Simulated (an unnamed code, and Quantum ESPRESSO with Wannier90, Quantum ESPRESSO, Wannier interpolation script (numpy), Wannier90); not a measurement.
# FeCo in the unnamed code and in Quantum ESPRESSO with Wannier90

Aim: run one cell of FeCo through two programs and see how far the Hall conductivities agree.

Main program and level: unnamed code, and Quantum ESPRESSO with Wannier90; PBE, plane waves, spinors with spin–orbit coupling; Wannier interpolation.

## 1. The starting structure

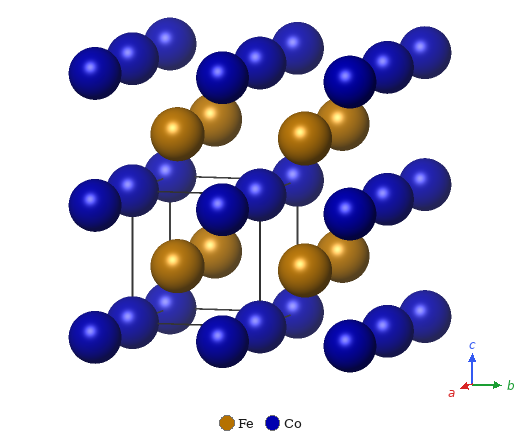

Start, viewed slightly off an axis; iron orange, cobalt blue. 2×2×2 cells are drawn. Some periodic images of atoms are drawn too.

The cell is taken from the Crystallography Open Database. 

## 2. The state with spin–orbit coupling, the unnamed code

Without spin–orbit coupling the anomalous Hall conductivity of a collinear magnet vanishes, so the run uses two-component states. It also sets the energy scale for the windows of the Wannier step. With the coupling on, the direction of the moments lowers the symmetry and decides which components may be finite. A path through the zone is solved too, as a test for the model.

Starting order: parallel moments, majority spin along (0.58, 0.58, 0.58).

Contents of input.yaml:

```yaml
crystal:
  lattice:
    - [2.857, 0.0, 0.0]
    - [0.0, 2.857, 0.0]
    - [0.0, 0.0, 2.857]
  atoms:
    - { symbol: Fe, position: [0.5, 0.5, 0.5], spin: 2.8, spin_axis: [0.57735027, 0.57735027, 0.57735027] }
    - { symbol: Co, position: [0.0, 0.0, 0.0], spin: 1.8, spin_axis: [0.57735027, 0.57735027, 0.57735027] }
kpoints:
  mp_grid: { grid: [7, 7, 7] }
  band_path:
    path:
      - [0.0, 0.0, 0.0]
      - [0.0, 0.5, 0.0]
      - [0.5, 0.5, 0.0]
      - [0.0, 0.0, 0.0]
      - [0.5, 0.5, 0.5]
      - [0.0, 0.5, 0.0]
    npoints: 15
scf:
  occupations: { method: fermi_dirac, width: 0.05 }
  n_extra_bands: 21
  max_iter: 120
  lower_state_search: "off"
hamiltonian:
  xc: pbe
  pseudopotentials: { kind: nc_fr }
magnetization:
  noncollinear: true
  spin_orbit: true
basis:
  ecutwfc: 1040.0
output:
  write_bands: true
  eigenvalues: true
checkpoint:
  write: ck
```

Run with:

```bash
$ dft run input.yaml --threads 4 --pin off --max-ram 8192MiB --backend cpu --events-out ev --progress --plain --runs-dir out
```

Numbers of over 12 decimals in the logs are rounded to 6 here.

Log:

```text
Warning: basis.ecutwfc = 1040 eV is below the records' recommended 1306.14654 eV, and the density's cutoff is lower with it unless basis.ecutrho_ratio is high enough to keep the records' density cutoff: compare with a run at a higher cutoff
scf.n_extra_bands = 21 over 33 filled bands (N_el = 33.0): the run solves 54 bands
Engine: dft, aarch64-unknown-linux-gnu
Pseudopotentials: kind: nc_fr
[...]
k-point 0: bands = [... 29 lower, 17.2846, 17.3092, 17.3537, 17.3900, 19.2345, 19.2345, 19.9302, 19.9679, ... 17 higher]
  k-point 1: bands = [... 29 lower, 17.2173, 17.2301, 17.2674, 17.3733, 19.0208, 19.3127, 19.5474, 19.5909, ... 17 higher]
  k-point 2: bands = [... 29 lower, 16.9306, 17.1996, 17.2383, 17.6493, 18.4154, 18.7869, 18.8291, 19.4828, ... 17 higher]
  k-point 43: bands = [... 29 lower, 16.3934, 16.4374, 16.4446, 19.0246, 19.0260, 19.9048, 19.9060, 22.7021, ... 17 higher]
[key lines of the parts left out:]
SCF converged after 16 iterations
Magnetization: |M| = 4.5521 μB,  M = (+2.6282, +2.6282, +2.6282) μB
Free energy (F): -7574.040079 eV
Fermi energy:    18.413922 eV
```

It took 35 s on 4 threads of Arm Neoverse V1, shared host; peak memory 0.64 GiB.

This step gave:

- Fermi energy: 18.41 eV
- magnetization: 4.552 μB

The run ends ferromagnetic, in the typed pattern.

The cutoff lies under the one recommended for these potentials, to save time; total energies need not be converged at it.

## 3. Wannier functions

Hall sums need up to millions of k-points, far too many to solve directly. Wannier functions carry the Hamiltonian from a coarse mesh to any point. States in the frozen window are kept exactly on the mesh, and the wide outer window gives the s and p orbitals states to project on.

Trial orbitals: Fe 4s, Fe 4p, Fe 3d, Co 4s, Co 4p and Co 3d (36 spinor functions). The windows are counted from the Fermi energy of the run before: outer to 48.0 eV above it, frozen to 3.0 eV.

input.yaml, the sections that differ from step 2:

```yaml
kpoints:
  mp_grid: { grid: [7, 7, 7] }
checkpoint:
  read: ck
  post_process_only: true
output:
  wannier:
    kmesh: [5, 5, 5]
    projections:
      - { species: Fe, l: s, shell: 4 }
      - { species: Fe, l: p, shell: 4 }
      - { species: Fe, l: d, shell: 3 }
      - { species: Co, l: s, shell: 4 }
      - { species: Co, l: p, shell: 4 }
      - { species: Co, l: d, shell: 3 }
    seedname: w
    disentanglement:
      window: [9.17, 66.41]
      frozen_window: [9.17, 21.41]
      conv_tol: 1.0e-07
      mix: 0.5
    minimise: true
    stability_check: false
    conv_tol: 1.0e-05
    max_iter: 1500
    write_tb: true
    ahc: { kmesh: [15, 15, 15], sigma_tolerance_s_per_cm: 50.0 }
# crystal, scf, hamiltonian, magnetization, basis: as in step 2
```

Log:

```text
[...]
Fe: the file doesn't list 4p, so it is added from the neutral free atom
Co: the file doesn't list 4p, so it is added from the neutral free atom
[...]
Crystal: 2 atoms, lattice volume = 23.320 Å³
Basis set: ecut = 1040 eV, 1791 PW (Γ)
Bands: 54, of which v1, the nominal top of the filled ones, is band 33 counted from 1 (32 counted from 0)
Symmetry: 6 space group operations + 6 with time reversal
[...]
k-point 1: bands = [... 29 lower, 17.2173, 17.2301, 17.2674, 17.3733, 19.0208, 19.3127, 19.5474, 19.5909, ... 17 higher]
  k-point 2: bands = [... 29 lower, 16.9306, 17.1996, 17.2383, 17.6493, 18.4154, 18.7869, 18.8291, 19.4828, ... 17 higher]
  k-point 43: bands = [... 29 lower, 16.3934, 16.4374, 16.4446, 19.0246, 19.0260, 19.9048, 19.9060, 22.7021, ... 17 higher]
Wannier search: line search 1 of at most 1500: gauge-dependent spread (as the search counts it) 14.1050843 Å², largest recent change 3.5e0 Å² against conv_tol 1.0e-5 Å², 0 stops escaped
[key lines of the parts left out:]
Magnetization: |M| = 4.5521 μB,  M = (+2.6282, +2.6282, +2.6282) μB
Free energy (F): -7574.040079 eV
Fermi energy:    18.413922 eV
```

Wall time 84 s (4 threads); peak memory 1.4 GiB; 5.1 min of CPU time.

Numbers from this step:

- gauge-invariant spread: 20.03 Å²
- total spread: 32.44 Å²
- line searches of the spread: 19
- subspace iterations: 82

The run warns that some states missed the solver's threshold; the test on the path below shows whether that reached the model.

## 4. Sums over the zone

Now the model is summed over the zone. Several meshes show the convergence; the finer ones use the symmetry of the state to skip equivalent points.

A script picks the subspace from the projections, lowers the spread by a short descent, and takes spin and orbital operators from the orthonormalised projections. Pairs of states closer than 0.02 eV are damped in the spin and orbital sums (the key broadening serves the optics alone). Meshes are rounded to multiples of the Wannier mesh, and the results are averaged over the point group, which imposes its zeros and equalities. The tops of the windows are set anew from the energies on the Wannier mesh. Vectors are given as (σ_yz, σ_zx, σ_xy). The axis is that of the majority spin, which the programs print as a positive magnetization (up less down electrons); the magnetic moment of electrons points against their spin, so papers that count along it give the other sign.

Contents of berry.in:

```
seed = w
model = projections
fermi_energy = 18.41392
temperature = 300
threads = 4
electrons = 17
moments = 1.586 1.586 1.586  1.032 1.032 1.032
meshes = 35 35 35  75 75 75  110 110 110
reduce_mesh = true
outer_window = 9.17 66.16
frozen_window = 9.17 21.41
subspace_iterations = 15
spread_steps = 150
start = atomic
broadening = 0.05
plane = -0.5 -0.5 -0.0  1 0 0  0 1 0
plane_points = 61
node_window = 0.2
node_mesh = 14
tight_binding_limit = true
bands_file = bands.tsv
path = 0 0 0  0 0.5 0  0.5 0.5 0  0 0 0  0.5 0.5 0.5  0 0.5 0
check_window = 1.5
```

Run with:

```bash
$ python berry.py berry.in
```

Log:

```text
Wannier interpolation of Berry-phase quantities

 bands 88, functions 36, k-points 125 (5 5 5), neighbours 6
 states in the outer window: 64 to 71; frozen: 20 to 24
 subspace: Omega_I = 20.1129 A^2 after 15 iterations; least singular value of the projections 7.36e-02; spread descent 46 steps; share on the trial orbitals 0.9892
 total spread 32.7271 A^2
   n      centre (A)                     spread (A^2)
   1    1.4285    1.4285    1.4285     1.3157
   2    1.4285    1.4285    1.4285     1.3165
   3    1.4285    1.4285    1.4285     1.5025
   4    1.4285    1.4285    1.4285     1.5372
   5    1.4285    1.4285    1.4285     1.5025
   6    1.4285    1.4285    1.4285     1.5373
[...]
sums are averaged over 12 operations of the point group (6 with time reversal)
 Fermi level of the model for 17 electrons at 300 K: 18.4199 eV (+6 meV from the typed one)

 bands on the path within 1.5 eV of the Fermi level: miss against the run's own, r.m.s. 5.4 meV, largest 37 meV (1188 levels)
 model ready after 39 s

 anomalous Hall conductivity at the Fermi level (S/cm)
   mesh            T = 0: yz          zx          xy    |  T: yz          zx          xy       seconds   points summed
   35   35   35       -127.8      -127.8      -127.8  |      -129.5      -129.5      -129.5      39.8     42875
   75   75   75       -146.4      -146.4      -146.4  |      -136.1      -136.1      -136.1      36.8     43000
  110  110  110       -141.8      -141.8      -141.8  |      -144.2      -144.2      -144.2     108.9    128000
 mesh 35 35 35: spin Hall z:xy x:yz y:zx     435.0     435.0     435.0; orbital    2068.9    2068.9    2068.9; Nernst  -0.103  -0.103  -0.103
 mesh 75 75 75: spin Hall z:xy x:yz y:zx     374.9     374.9     374.9; orbital    2055.3    2055.3    2055.3; Nernst  -0.148  -0.148  -0.148
 mesh 110 110 110: spin Hall z:xy x:yz y:zx     416.0     416.0     416.0; orbital    2068.1    2068.1    2068.1; Nernst  -0.148  -0.148  -0.148
 without the off-diagonal position elements, mesh 75 75 75, at T:      -133.7      -133.7      -133.7
 largest part removed by the averaging on the shifted mesh 35 35 35 (noise of model and mesh): ahc 12, shc 61, ohc 41

 at the Fermi level, T = 300 K: states below 17.000, density of states 1.273 /eV a cell
 anomalous Nernst conductivity yz zx xy (A/(m K)):    -0.148    -0.148    -0.148
 plasma energies xx yy zz (eV):    6.288    6.288    6.288
 spin moment of the model (muB):    2.670    2.670    2.670
 orbital moment about the atoms (muB):   0.0812   0.0812   0.0812
 spin Hall conductivity ((hbar/e) S/cm); rows current, columns field
   x         0.0     -189.1      189.1
           226.4       28.9      416.0
          -226.4     -416.0      -28.9
   y       -28.9     -226.4     -416.0
           189.1        0.0     -189.1
           416.0      226.4       28.9
   z        28.9      416.0      226.4
          -416.0      -28.9     -226.4
          -189.1      189.1        0.0
 orbital (atom-centred) Hall conductivity ((hbar/e) S/cm); rows current, columns field
   x         0.0       -4.1        4.1
            -3.8        0.2     2068.1
             3.8    -2068.1       -0.2
   y        -0.2        3.8    -2068.1
             4.1        0.0       -4.1
          2068.1       -3.8        0.2
   z         0.2     2068.1       -3.8
         -2068.1       -0.2        3.8
            -4.1        4.1        0.0
[...]
curvature map on 61 x 61 points: largest |Omega| x y z (A^2)       47.9       47.9        6.0

 touching points of neighbouring bands within 0.2 eV: 12 found (7 s; the search isn't exhaustive)
    k (fractional)              lower band  E-EF (eV)  Chern number
  -0.3094  -0.1039   0.0000       19       0.195 line or unresolved
  -0.1039  -0.3094   0.0000       19       0.195 line or unresolved
   0.0000  -0.3094  -0.1039       19       0.195 line or unresolved
  -0.3094   0.0000  -0.1039       19       0.195 line or unresolved
   0.0000  -0.1039  -0.3094       19       0.195 line or unresolved
  -0.1039   0.0000  -0.3094       19       0.195 line or unresolved
   0.0624   0.0624   0.3582       19       0.107 line or unresolved
   0.0624   0.3582   0.0624       19       0.107 line or unresolved
   0.3582   0.0624   0.0624       19       0.107 line or unresolved
  -0.0092   0.0097   0.4434       20      -0.183       +1
   0.4434  -0.0092   0.0097       20      -0.183       +1
  -0.0092   0.4434   0.0097       20      -0.183       +1

 done after 262 s
```

Run time: 4.4 min. Hardware: 4 threads; peak memory 0.58 GiB.

The model follows the run's bands within 1.5 eV of the Fermi energy to 5.4 meV r.m.s. and 37 meV at worst, inside the 50 and 400 meV that were set as limits.

On the meshes from coarse to fine the Hall conductivity along the spin axis at 300 K reads -224, -236 and -250 S/cm. The last step changes it by about 6 %, in the same direction as the step before and not much less, so it is still drifting.

T = 300 K, mesh [110, 110, 110]. The anomalous Hall conductivity, yz = zx = xy by shift of the Fermi energy, zero at the neutral filling:

| shift of the Fermi energy (eV) | anomalous Hall conductivity, yz = zx = xy (S/cm) |
| --- | --- |
| -1.4 | 7.90 |
| -1.2 | -359 |
| -1.0 | -283 |
| -0.8 | -148 |
| -0.6 | -85.9 |
| -0.4 | -81.5 |
| -0.2 | -154 |
| 0.0 | -144 |
| 0.2 | 29.1 |
| 0.4 | -357 |
| 0.6 | -316 |
| 0.8 | -17.7 |
| 1.0 | 24.2 |
| 1.2 | -123 |
| 1.4 | -21.3 |

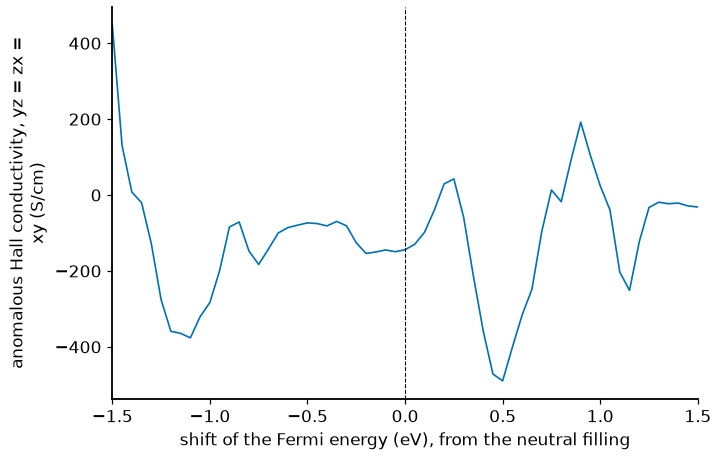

Anomalous Hall conductivity, yz = zx = xy against shift of the Fermi energy.

## 5. Self-consistent run, Quantum ESPRESSO

The second program starts from the same cell and the same pattern of moments (typed as fractions of the valence charge, somewhat larger).

Starting order: parallel moments, majority spin along (0.58, 0.58, 0.58).

Contents of scf.in:

```
&control
  calculation = 'scf', prefix = 'w', outdir = './tmp', pseudo_dir = './pseudo'
/
&system
  ibrav = 0, nat = 2, ntyp = 2
  ecutwfc = 82
  occupations = 'smearing', smearing = 'fd', degauss = 0.003675
  nbnd = 55
  noncolin = .true., lspinorb = .true.
  starting_magnetization(1) = 0.262, angle1(1) = 54.7356, angle2(1) = 45.0000
  starting_magnetization(2) = 0.159, angle1(2) = 54.7356, angle2(2) = 45.0000
/
&electrons
  conv_thr = 1e-09, mixing_beta = 0.4, mixing_mode = 'plain', electron_maxstep = 100
/
CELL_PARAMETERS angstrom
 2.85700000 0.00000000 0.00000000
 0.00000000 2.85700000 0.00000000
 0.00000000 0.00000000 2.85700000
ATOMIC_SPECIES
 Fe 1.0 Fe.upf
 Co 1.0 Co.upf
ATOMIC_POSITIONS crystal
 Fe 0.50000000 0.50000000 0.50000000
 Co 0.00000000 0.00000000 0.00000000
K_POINTS automatic
 7 7 7 0 0 0
```

Run with:

```bash
$ OMP_NUM_THREADS=1 mpirun -n 4 pw.x -nk 4 -in scf.in > scf.out
```

Log:

```text
[excerpt: banner, timings and solver notes left out]
Program PWSCF v.7.5 starts
     bravais-lattice index     =            0
     lattice parameter (alat)  =       5.3989  a.u.
     unit-cell volume          =     157.3719 (a.u.)^3
     number of atoms/cell      =            2
     number of atomic types    =            2
     number of electrons       =        33.00
     number of Kohn-Sham states=           55
[...]
Called by *egterg:
     Called by h_psi:
     General routines
     Parallel routines
=------------------------------------------------------------------------------=
   JOB DONE.
=------------------------------------------------------------------------------=
=------------------------------------------------------------------------------=
   JOB DONE.
=------------------------------------------------------------------------------=
[key lines of the parts left out:]
total magnetization       =     2.63     2.63     2.63 Bohr mag/cell
!    total energy              =    -556.69030471 Ry
the Fermi energy is    18.4146 ev
convergence has been achieved in  12 iterations
```

This step gave:

```
Fermi energy           : 18.41 eV
magnetization          : 2.63, 2.63, 2.63 μB
absolute magnetization : 4.89 μB
```

The run ends ferromagnetic, in the typed pattern.

## 6. States on the Wannier mesh

This interface needs every point of a uniform mesh, without symmetry, and many empty states for the outer window.

Contents of nscf.in:

```
&control
  calculation = 'nscf', prefix = 'w', outdir = './tmp', pseudo_dir = './pseudo', verbosity = 'low'
/
&system
  ibrav = 0, nat = 2, ntyp = 2
  ecutwfc = 82
  occupations = 'smearing', smearing = 'fd', degauss = 0.003675
  nbnd = 90
  noncolin = .true., lspinorb = .true.
  starting_magnetization(1) = 0.262, angle1(1) = 54.7356, angle2(1) = 45.0000
  starting_magnetization(2) = 0.159, angle1(2) = 54.7356, angle2(2) = 45.0000
  nosym = .true., noinv = .true.
/
&electrons
  conv_thr = 1e-09, mixing_beta = 0.4, mixing_mode = 'plain', electron_maxstep = 100, diago_full_acc = .true.
/
CELL_PARAMETERS angstrom
 2.85700000 0.00000000 0.00000000
 0.00000000 2.85700000 0.00000000
 0.00000000 0.00000000 2.85700000
ATOMIC_SPECIES
 Fe 1.0 Fe.upf
 Co 1.0 Co.upf
ATOMIC_POSITIONS crystal
 Fe 0.50000000 0.50000000 0.50000000
 Co 0.00000000 0.00000000 0.00000000
K_POINTS crystal
125
 0.0000000000 0.0000000000 0.0000000000 0.00800000
 0.0000000000 0.0000000000 0.2000000000 0.00800000
 0.0000000000 0.0000000000 0.4000000000 0.00800000
 ... (the rest of the uniform mesh)
```

Run with:

```bash
$ OMP_NUM_THREADS=1 mpirun -n 4 pw.x -nk 4 -in nscf.in > nscf.out
```

Log:

```text
[excerpt: banner, timings and solver notes left out]
[banner, memory and clock lines left out]
     bravais-lattice index     =            0
     lattice parameter (alat)  =       5.3989  a.u.
     unit-cell volume          =     157.3719 (a.u.)^3
     number of atoms/cell      =            2
     number of atomic types    =            2
     number of electrons       =        33.00
     number of Kohn-Sham states=           90
     kinetic-energy cutoff     =      82.0000  Ry
     charge density cutoff     =     328.0000  Ry
[...]
new r_m :   0.3572 (alat units)  1.9287 (a.u.) for type    2
     The potential is recalculated from file :
     ./tmp/w.save/charge-density
     Starting wfcs are   40 randomized atomic wfcs +   50 random wfcs
     Band Structure Calculation
     End of band structure calculation
     Number of k-points >= 100: set verbosity='high' to print the bands.
     the Fermi energy is    18.4035 ev
     (compare with:    18.4146 eV, computed in scf)
     XML data file, pseudopotentials, collected wavefunctions
```

## 7. Overlaps, projections and spin matrices

Overlaps between neighbouring points give spreads and the position operator; the spin matrices serve the spin current.

Contents of pw2wan.in:

```
&inputpp
  outdir = './tmp', prefix = 'w', seedname = 'w'
  write_mmn = .true., write_amn = .true., write_spn = .true., spn_formatted = .true.
/
```

Run with:

```bash
$ OMP_NUM_THREADS=1 mpirun -n 4 pw2wannier90.x -in pw2wan.in > pw2wannier90.out
```

Log:

```text
[excerpt: banner, timings and solver notes left out]
[banner, memory and clock lines left out]
     Reading nscf_save data
     ./tmp/w.save/
     IMPORTANT: XC functional enforced from input :
     Exchange-correlation= PBE
                           (   1   4   3   4   0   0   0)
     Any further DFT definition will be discarded
     Please, verify this is what you really want
     Reading collected, re-writing distributed wavefunctions
      Spin CASE ( non-collinear )
  Wannier mode is: standalone
  -----------------
  *** Reading nnkp
  -----------------
[...]
0.500000    0.500000    0.500000  1  1  1    1.000000
[... cut ...]
  *** Compute  A projections
  Number of local k points =      125
  AMN calculated
  ---------------
  *** Compute  M
  ---------------
  Number of local k points =      125
  MMN calculated
  ------------------
  *** Compute  Spin
  ------------------
  Number of local k points =      125
  SPIN calculated
  *** Orbital terms are not computed
  *** SHC terms are not computed
  ----------------
  *** Write bands
  ----------------
  *** Plot info is not printed
  *** Parity info is not printed
  ------------
  *** Stop pp
  ------------
     Internal routines:
     Internal routines:
```

Hardware: 4 MPI ranks.

[end of part 1 of 2]

[Logs and program files are shortened in this print: banners, set-up blocks, solver, clock and traceback lines can be left out without a mark of their own.]

[Logs are printed without paths, hosts, clocks, repeated set-up lines and the standing remarks that a program may print on its own settings, such as how far it seeks lower states.]

[Hosts, paths, dates, database ids (printed as entryN), source tags and the programs' standing remarks are cut or masked in the printed files.]

[Where a cell is said to come from a database of computed structures, the database is the Materials Project.]

[Lattice constants of own cells that a recipe calls measured were typed without a cited source.]
